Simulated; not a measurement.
# AlN: a two-dimensional strain map, part 3 of 3

This session takes AlN and sets out to map the energy over biaxial and axial strain.

DFT r2SCAN, scalar-relativistic, plane waves, PAW. The steps go on from the part before.

## Step 20: At p = 0.015, q = 0.000

The input, input.yaml:

```yaml
crystal:
  lattice:
    - [3.1576671839, 0.0, 0.0]
    - [-1.5788335919, 2.7346199979, 0.0]
    - [0.0, 0.0, 4.978]
  atoms:
    - { symbol: Al, position: [0.3333333333, 0.6666666667, 0.0] }
    - { symbol: Al, position: [0.6666666667, 0.3333333333, 0.5] }
    - { symbol: "N", position: [0.3333333333, 0.6666666667, 0.385] }
    - { symbol: "N", position: [0.6666666667, 0.3333333333, 0.885] }
basis:
  ecutwfc: 500
kpoints:
  mp_grid: { grid: [12, 12, 6] }
hamiltonian:
  xc: r2scan
scf:
  occupations: { method: gaussian, width: 0.05 }
output:
  forces: true
  stress: true
  eigenvalues: true
```

Run with:

```
dft run input.yaml --threads 1 --pin off --max-ram 2560MiB --backend cpu --events-out ev --progress --plain --runs-dir out
```

What it wrote, shortened:

```text
Warning: RAYON_NUM_THREADS=1 ignored (pool sized by the plan → 1); use --threads N
[...]
Pseudopotentials: kind: paw
Pseudopotential: Al, paw, valence charge 3, recommended cutoff 500 eV (meta_gga), Al.paw
Pseudopotential: N, paw, valence charge 5, recommended cutoff 500 eV (meta_gga), N.paw
Functional definition: r2SCAN
[...]
Crystal: 4 atoms, lattice volume = 42.985 Å³
[...]
  atom   3  N      0.00000000    -0.00000000    -0.04925496
  atom   4  N     -0.00000000     0.00000000    -0.04925496
[...]
--- Stress (GPa, compression-positive) ---
       -8.206573      -0.000000       0.000000
       -0.000000      -8.206573       0.000000
        0.000000       0.000000      -3.512253
  P = ⅓ Tr σ = -6.6418 GPa (-66.418 kbar)
--- Band table (eV; the first three rows and the last of 76) ---
  k-point 0: bands = ["-9.1985", "-7.1154", "0.7296", "5.6356", "5.6356", "6.3384", "6.3384", "6.6981", "11.1870", "13.6797", "18.0357", "18.2409"]
[...]
```

Wall time 5.7 s (1 thread of AMD EPYC 7R43 (Zen 3), shared host); peak memory 0.5 GiB.

## Step 21: Point p = 0.015, q = 0.030

input.yaml, as its differences from that of step 20:

```diff
@@ -4,3 +4,3 @@
     - [-1.5788335919, 2.7346199979, 0.0]
-    - [0.0, 0.0, 4.978]
+    - [0.0, 0.0, 5.12734]
   atoms:
```

Run with:

```
dft run input.yaml --threads 1 --pin off --max-ram 2560MiB --backend cpu --events-out ev --progress --plain --runs-dir out
```

What it wrote, shortened:

```text
Warning: RAYON_NUM_THREADS=1 ignored (pool sized by the plan → 1); use --threads N
[...]
Pseudopotentials: kind: paw
Pseudopotential: Al, paw, valence charge 3, recommended cutoff 500 eV (meta_gga), Al.paw
Pseudopotential: N, paw, valence charge 5, recommended cutoff 500 eV (meta_gga), N.paw
Functional definition: r2SCAN
[...]
Crystal: 4 atoms, lattice volume = 44.275 Å³
[...]
  atom   3  N     -0.00000000    -0.00000000    -0.28863200
  atom   4  N     -0.00000000     0.00000000    -0.28863200
[...]
--- Stress (GPa, compression-positive) ---
       -9.721568      -0.000000      -0.000000
       -0.000000      -9.721568       0.000000
       -0.000000       0.000000     -14.728660
  P = ⅓ Tr σ = -11.3906 GPa (-113.906 kbar)
--- Band table (eV; the first three rows and the last of 76) ---
  k-point 0: bands = ["-9.3280", "-7.4538", "0.4892", "5.4565", "5.4565", "6.0679", "6.0679", "6.3050", "10.5956", "13.3862", "17.3394", "17.9925"]
[...]
```

Wall time 5.2 s (1 thread of AMD EPYC 7R43 (Zen 3), shared host); peak memory 0.5 GiB.

## Step 22: Point p = 0.030, q = -0.015

input.yaml, as its differences from that of step 21:

```diff
@@ -2,5 +2,5 @@
   lattice:
-    - [3.1576671839, 0.0, 0.0]
-    - [-1.5788335919, 2.7346199979, 0.0]
-    - [0.0, 0.0, 5.12734]
+    - [3.2043322161, 0.0, 0.0]
+    - [-1.6021661081, 2.7750331013, 0.0]
+    - [0.0, 0.0, 4.90333]
   atoms:
```

Run with:

```
dft run input.yaml --threads 1 --pin off --max-ram 2560MiB --backend cpu --events-out ev --progress --plain --runs-dir out
```

What it wrote, shortened:

```text
[...]
SCF converged after 6 iterations
Free energy (F): -1856.848291 eV
[...]
E sigma→0 (E₀):  -1856.848291 eV
Fermi energy:    8.769011 eV
[...]
--- Forces (eV/Å), atoms counted from 1 ---
  atom   1  Al    -0.00000000    -0.00000000    -0.26611733
  atom   2  Al     0.00000000     0.00000000    -0.26611733
  atom   3  N     -0.00000000     0.00000000     0.26602660
  atom   4  N      0.00000000    -0.00000000     0.26602660
[...]
--- Stress (GPa, compression-positive) ---
      -14.369040       0.000000      -0.000000
        0.000000     -14.369040      -0.000000
       -0.000000      -0.000000       1.110768
  P = ⅓ Tr σ = -9.2091 GPa (-92.091 kbar)
--- Band table (eV; the first three rows and the last of 76) ---
  k-point 0: bands = ["-9.2638", "-7.1003", "0.7245", "5.3894", "5.3894", "6.1795", "6.1795", "6.6283", "10.9097", "13.1435", "17.7254", "17.7254"]
[...]
```

Run time: 5.8 s. Hardware: 1 thread of AMD EPYC 7R43 (Zen 3), shared host; peak memory 0.49 GiB.

## Step 23: Point p = 0.030, q = 0.015

input.yaml, as its differences from that of step 22:

```diff
@@ -4,3 +4,3 @@
     - [-1.6021661081, 2.7750331013, 0.0]
-    - [0.0, 0.0, 4.90333]
+    - [0.0, 0.0, 5.05267]
   atoms:
```

Run with:

```
dft run input.yaml --threads 1 --pin off --max-ram 2560MiB --backend cpu --events-out ev --progress --plain --runs-dir out
```

What it wrote, shortened:

```text
[...]
SCF converged after 6 iterations
Free energy (F): -1856.805915 eV
[...]
E sigma→0 (E₀):  -1856.805915 eV
Fermi energy:    8.296447 eV
[...]
--- Forces (eV/Å), atoms counted from 1 ---
  atom   1  Al    -0.00000000    -0.00000000     0.08609777
  atom   2  Al     0.00000000     0.00000000     0.08609777
  atom   3  N     -0.00000000     0.00000000    -0.08599415
  atom   4  N      0.00000000     0.00000000    -0.08599415
[...]
--- Stress (GPa, compression-positive) ---
      -15.761157       0.000000      -0.000000
        0.000000     -15.761157       0.000000
       -0.000000      -0.000000     -10.870458
  P = ⅓ Tr σ = -14.1309 GPa (-141.309 kbar)
--- Band table (eV; the first three rows and the last of 76) ---
  k-point 0: bands = ["-9.3889", "-7.4393", "0.4766", "5.2150", "5.2150", "5.9047", "5.9047", "6.2474", "10.3455", "12.8433", "17.2171", "17.4707"]
[...]
```

Run time: 6 s. Hardware: 1 thread of AMD EPYC 7R43 (Zen 3), shared host; peak memory 0.49 GiB.

## Step 24: Point p = -0.015, q = -0.015

input.yaml, as its differences from that of step 23:

```diff
@@ -2,5 +2,5 @@
   lattice:
-    - [3.2043322161, 0.0, 0.0]
-    - [-1.6021661081, 2.7750331013, 0.0]
-    - [0.0, 0.0, 5.05267]
+    - [3.0643371193, 0.0, 0.0]
+    - [-1.5321685597, 2.6537937911, 0.0]
+    - [0.0, 0.0, 4.90333]
   atoms:
```

Run with:

```
dft run input.yaml --threads 1 --pin off --max-ram 2560MiB --backend cpu --events-out ev --progress --plain --runs-dir out
```

What it wrote, shortened:

```text
Warning: RAYON_NUM_THREADS=1 ignored (pool sized by the plan → 1); use --threads N
[...]
Pseudopotentials: kind: paw
Pseudopotential: Al, paw, valence charge 3, recommended cutoff 500 eV (meta_gga), Al.paw
Pseudopotential: N, paw, valence charge 5, recommended cutoff 500 eV (meta_gga), N.paw
Functional definition: r2SCAN
[...]
Crystal: 4 atoms, lattice volume = 39.874 Å³
[...]
  atom   3  N      0.00000000     0.00000000    -0.19539408
  atom   4  N      0.00000000     0.00000000    -0.19539408
[...]
--- Stress (GPa, compression-positive) ---
       10.663305      -0.000000       0.000000
       -0.000000      10.663305      -0.000000
        0.000000      -0.000000       7.829819
  P = ⅓ Tr σ = 9.7188 GPa (97.188 kbar)
--- Band table (eV; the first three rows and the last of 76) ---
  k-point 0: bands = ["-8.8562", "-6.6029", "1.1416", "6.4509", "6.4509", "7.1279", "7.1279", "7.4501", "12.6707", "15.3112", "19.4130", "19.7429"]
[...]
```

Run time: 4.9 s. Hardware: 1 thread of AMD EPYC 7R43 (Zen 3), shared host; peak memory 0.49 GiB.

## Step 25: p = -0.015, q = 0.015

input.yaml, as its differences from that of step 24:

```diff
@@ -4,3 +4,3 @@
     - [-1.5321685597, 2.6537937911, 0.0]
-    - [0.0, 0.0, 4.90333]
+    - [0.0, 0.0, 5.05267]
   atoms:
```

Run with:

```
dft run input.yaml --threads 1 --pin off --max-ram 2560MiB --backend cpu --events-out ev --progress --plain --runs-dir out
```

What it wrote, shortened:

```text
[...]
SCF converged after 7 iterations
Free energy (F): -1856.921137 eV
[...]
E sigma→0 (E₀):  -1856.921137 eV
Fermi energy:    9.513504 eV
[...]
--- Forces (eV/Å), atoms counted from 1 ---
  atom   1  Al     0.00000000    -0.00000000     0.50257064
  atom   2  Al    -0.00000000     0.00000000     0.50257064
  atom   3  N     -0.00000000     0.00000000    -0.50238941
  atom   4  N     -0.00000000    -0.00000000    -0.50238941
[...]
--- Stress (GPa, compression-positive) ---
        8.223320       0.000000       0.000000
        0.000000       8.223320       0.000000
        0.000000       0.000000      -6.094047
  P = ⅓ Tr σ = 3.4509 GPa (34.509 kbar)
--- Band table (eV; the first three rows and the last of 76) ---
  k-point 0: bands = ["-8.9981", "-6.9721", "0.8812", "6.2556", "6.2556", "6.8420", "6.8420", "7.0116", "12.0154", "15.0049", "18.6725", "19.4872"]
[...]
```

Run time: 5.9 s. Hardware: 1 thread of AMD EPYC 7R43 (Zen 3), shared host; peak memory 0.5 GiB.

## Step 26: At p = 0.015, q = -0.015

input.yaml, as its differences from that of step 25:

```diff
@@ -2,5 +2,5 @@
   lattice:
-    - [3.0643371193, 0.0, 0.0]
-    - [-1.5321685597, 2.6537937911, 0.0]
-    - [0.0, 0.0, 5.05267]
+    - [3.1576671839, 0.0, 0.0]
+    - [-1.5788335919, 2.7346199979, 0.0]
+    - [0.0, 0.0, 4.90333]
   atoms:
```

Run with:

```
dft run input.yaml --threads 1 --pin off --max-ram 2560MiB --backend cpu --events-out ev --progress --plain --runs-dir out
```

What it wrote, shortened:

```text
[...]
SCF converged after 7 iterations
Free energy (F): -1856.934438 eV
[...]
E sigma→0 (E₀):  -1856.934438 eV
Fermi energy:    9.190862 eV
[...]
--- Forces (eV/Å), atoms counted from 1 ---
  atom   1  Al     0.00000000    -0.00000000    -0.14571425
  atom   2  Al    -0.00000000     0.00000000    -0.14571425
  atom   3  N     -0.00000000     0.00000000     0.14565720
  atom   4  N      0.00000000     0.00000000     0.14565720
[...]
--- Stress (GPa, compression-positive) ---
       -7.316544       0.000000      -0.000000
        0.000000      -7.316544       0.000000
       -0.000000       0.000000       3.152637
  P = ⅓ Tr σ = -3.8268 GPa (-38.268 kbar)
--- Band table (eV; the first three rows and the last of 76) ---
  k-point 0: bands = ["-9.1330", "-6.9383", "0.8586", "5.7267", "5.7267", "6.4797", "6.4797", "6.8997", "11.4820", "13.8330", "18.3701", "18.3701"]
[...]
```

Run time: 5.3 s. Hardware: 1 thread of AMD EPYC 7R43 (Zen 3), shared host; peak memory 0.49 GiB.

## Step 27: Point p = 0.015, q = 0.015

input.yaml, as its differences from that of step 26:

```diff
@@ -4,3 +4,3 @@
     - [-1.5788335919, 2.7346199979, 0.0]
-    - [0.0, 0.0, 4.90333]
+    - [0.0, 0.0, 5.05267]
   atoms:
@@ -22 +22,5 @@
   eigenvalues: true
+  write_density: true
+  write_potential: true
+  elf: true
+  volumetric_format: npy
```

Run with:

```
dft run input.yaml --threads 1 --pin off --max-ram 2560MiB --backend cpu --events-out ev --progress --plain --runs-dir out
```

What it wrote, shortened:

```text
[...]
SCF converged after 6 iterations
Free energy (F): -1856.907146 eV
[...]
E sigma→0 (E₀):  -1856.907146 eV
Fermi energy:    8.695704 eV
[...]
--- Forces (eV/Å), atoms counted from 1 ---
  atom   1  Al     0.00000000    -0.00000000     0.19209589
  atom   2  Al    -0.00000000     0.00000000     0.19209589
  atom   3  N     -0.00000000     0.00000000    -0.19197003
  atom   4  N      0.00000000    -0.00000000    -0.19197003
[...]
--- Stress (GPa, compression-positive) ---
       -9.006022       0.000000      -0.000000
        0.000000      -9.006022       0.000000
       -0.000000       0.000000      -9.449075
  P = ⅓ Tr σ = -9.1537 GPa (-91.537 kbar)
--- Band table (eV; the first three rows and the last of 76) ---
  k-point 0: bands = ["-9.2636", "-7.2873", "0.6066", "5.5454", "5.5454", "6.2011", "6.2011", "6.4997", "10.8917", "13.5310", "17.6844", "18.1151"]
[...]
```

It took 6.6 s on 1 thread of AMD EPYC 7R43 (Zen 3), shared host; peak memory 0.5 GiB.

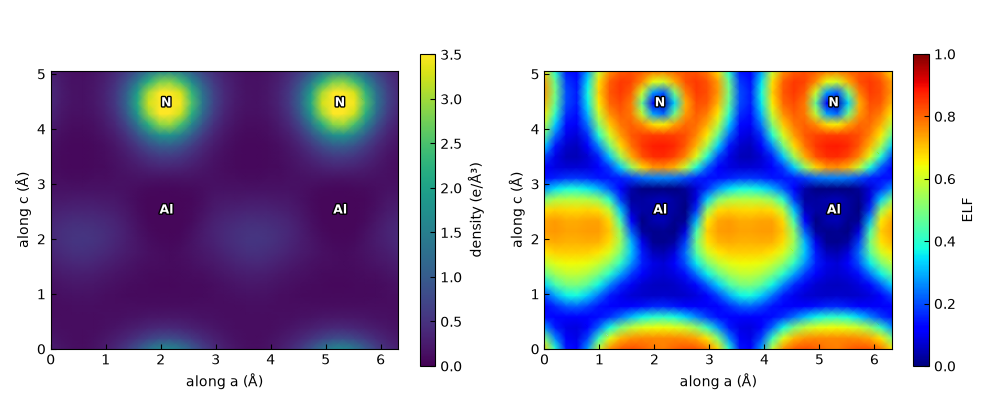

Density (left) and ELF (right) in a lattice plane of the grid's cell (edges 3.16 and 5.05 Å, at 0.333 of the third edge), which holds Al and N. Only atoms in the plane are labelled. Both are smooth fields of the valence electrons: close to the nuclei they are not physical.

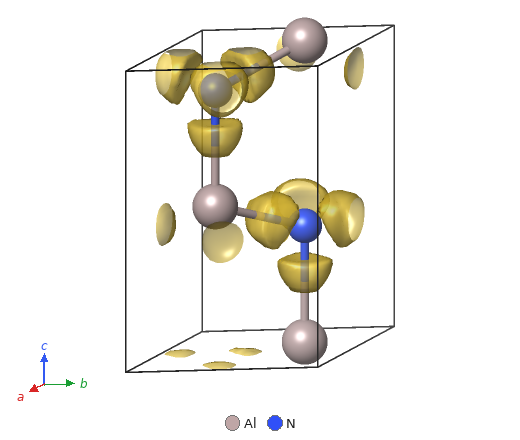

Surface of ELF = 0.83, drawn in one cell.

Outside the cores ELF peaks at 0.89 on the N–Al line, 0.8 Å from N.

## Step 28: All points together

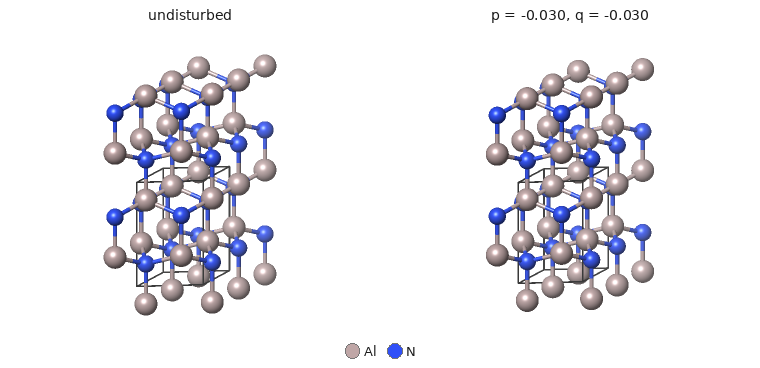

The undisturbed cell and the costliest point of the scan, at one scale, with neighbouring cells.

Energy above the undisturbed cell in meV/atom; points alike by symmetry are filled in, and a dash was not computed:

```
 p \ q  -0.030  -0.015  0.000  0.015  0.030
-0.030    56.6    43.0   36.9   37.6   44.3
-0.015    23.9    12.6    8.8   11.5   20.1
 0.000    10.8     1.8    0.0    4.7   15.1
 0.015    15.0     8.2    8.4   15.0   27.2
 0.030    34.5    29.7   31.9   40.3   54.2
```

Pressure in GPa:

```
 p \ q  -0.030  -0.015  0.000  0.015  0.030
-0.030    22.1    18.1   14.6   11.3    8.4
-0.015    13.4     9.7    6.4    3.5    0.8
 0.000     5.8     2.4   -0.6   -3.3   -5.8
 0.015    -0.7    -3.8   -6.6   -9.2  -11.4
 0.030    -6.3    -9.2  -11.8  -14.1  -16.2
```

Gap on the mesh in eV:

```csv
p \ q,-0.030,-0.015,0.000,0.015,0.030
-0.030,5.66,5.56,5.44,5.32,5.18
-0.015,5.32,5.22,5.12,5.00,4.88
0.000,4.99,4.90,4.80,4.69,4.59
0.015,4.67,4.58,4.49,4.39,4.29
0.030,4.37,4.28,4.19,4.10,4.00
```

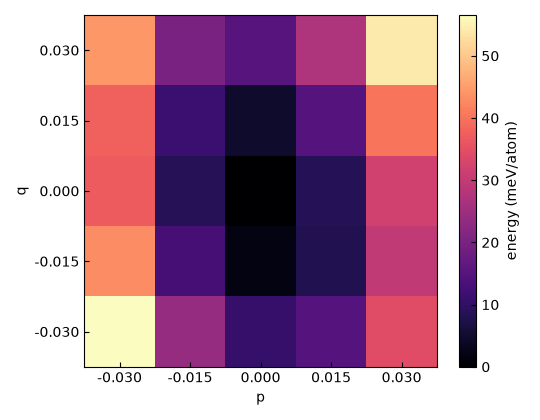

The energy map; blank cells were not computed.

## Step 29: What came out

What follows sums up all 3 parts.

| quantity | value |
| --- | --- |
| highest point | 56.6 meV/atom at (p, q) = (-0.030, -0.030) |
| lowest point away from the origin | 1.8 meV/atom at (0.000, -0.015) |

What this shows: No computed point lies below the origin. At |p| = |q| = 0.030, points where p and q have the same sign cost 55.4 meV/atom on average, those of opposite sign 39.4: stretching in the plane is cheaper with a contraction along z. The gap on the mesh runs from 4.00 to 5.66 eV over the map.
